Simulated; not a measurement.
## Single-point calculation of CH$_{2}$N$_{2}$O$_{2}$

- system: CH$_{2}$N$_{2}$O$_{2}$
- method: RKS wB97M-V/def2-TZVPPD

The geometry: rigid move from PBE0-D4/def2-TZVP.

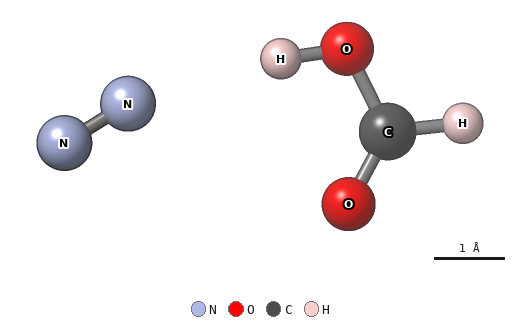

**Figure 1.** The structure (ball-and-stick view, seen on its broad side). Bond lengths as drawn: C–H 1.10 Å, C–O 1.20 to 1.33 Å, H–O 0.97 Å and N–N 1.09 Å.

## The input
```yaml
crystal:
  periodic: [false, false, false]
  atoms:
    - {symbol: N, position_ang: [-0.528071, -0.321616, -2.174354]}
    - {symbol: N, position_ang: [-0.108523, -0.466551, -3.168311]}
    - {symbol: O, position_ang: [-0.821758, 0.153455, 1.061645]}
    - {symbol: C, position_ang: [0.450475, 0.215047, 1.452168]}
    - {symbol: O, position_ang: [1.399931, 0.112648, 0.732600]}
    - {symbol: H, position_ang: [-0.828617, 0.012498, 0.100773]}
    - {symbol: H, position_ang: [0.501301, 0.374569, 2.538798]}
basis:
  gaussian: {orbitals: "def2-TZVPPD.json"}
hamiltonian: {xc: {name: wB97M-V}}
```

Machine: 4 threads of Intel Xeon, 31 GiB of memory available, shared host.

Launched with:
```bash
dft run in.yaml --threads 4 --pin off --events-out ev --progress --plain --max-ram 9574MiB
```

## What the program printed
```
Functional definition: wB97M-V
  name "wB97M-V"
  cite "Mardirossian & Head-Gordon, J. Chem. Phys. 144, 214110 (2016) doi:10.1063/1.4952647"
  cite "Becke, J. Chem. Phys. 107, 8554 (1997) doi:10.1063/1.475007"
  cite "Vydrov & Van Voorhis, J. Chem. Phys. 133, 244103 (2010) doi:10.1063/1.3521275"
  # Of w^i u^j: cxij and so on, Table III.
  parameter omega = 0.3/bohr
  parameter cx = 0.15
  parameter cx01 = 1.007
  parameter cx10 = 0.259
  parameter css00 = 0.443
  parameter css04 = -1.437
  parameter css10 = -4.535
  parameter css20 = -3.390
  parameter css43 = 4.278
  parameter cos00 = 1.000
  parameter cos10 = 1.358
  parameter cos20 = 2.924
  parameter cos21 = -8.812
  parameter cos60 = -1.390
  parameter cos61 = 9.142
  parameter b = 6.0
  parameter c = 0.01
  gx(w, u) = 1 - cx + cx01*u + cx10*w
  gss(w, u) = css00 + css04*u^4 + css10*w + css20*w^2 + css43*w^4*u^3
  gos(w, u) = cos00 + cos10*w + (cos20 + cos21*u)*w^2 + (cos60 + cos61*u)*w^6
  exchange = spin_sum(e_x_unif_sr(omega)*gx(b97_w, b97_u_x)) + cx*exact_x_sr(omega) + exact_x_lr(omega)
  correlation = spin_sum(e_c_pw_mod_same_spin*gss(b97_w, b97_u_same))
      + integral(e_c_pw_mod_opposite_spin*gos(b97_w_opposite, b97_u_opposite)) + vv10(b, c)
1018 factors; their error is unknown
281 factors; integrals over basis functions are off by at most 3.2e-5 eV
mean field evaluation 1: about -8141.0636 eV, gradient 5.3e1 eV
mean field evaluation 2: about -8140.3656 eV, gradient 6.0e1 eV
mean field evaluation 4: about -8145.6243 eV, gradient 3.3e0 eV
mean field evaluation 8: about -8145.6488 eV, gradient 9.9e-2 eV
mean field evaluation 16: about -8145.6559 eV, gradient 7.1e-5 eV
mean field -8145.65590491 eV, -299.3473331817 hartree, gradient 7.1e-5 eV, S^2 0.000000; 0 other end points of the search recorded, 0 dependent functions left out
reference -8145.65597055 eV, -299.3473355940 hartree; 19, 19 occupied and 206, 206 virtual orbitals, 1018 factors
Total energy: -8145.65597055 eV, -299.3473355940 hartree
```

## Summary

| quantity | value |
| --- | --- |
| outcome | converged |
| total energy | −8145.6560 eV |
| SCF solution under orbital rotations | stable |
| wall time | 3.2 s (CPU time 12 s) |
| peak memory | 0.62 GiB |
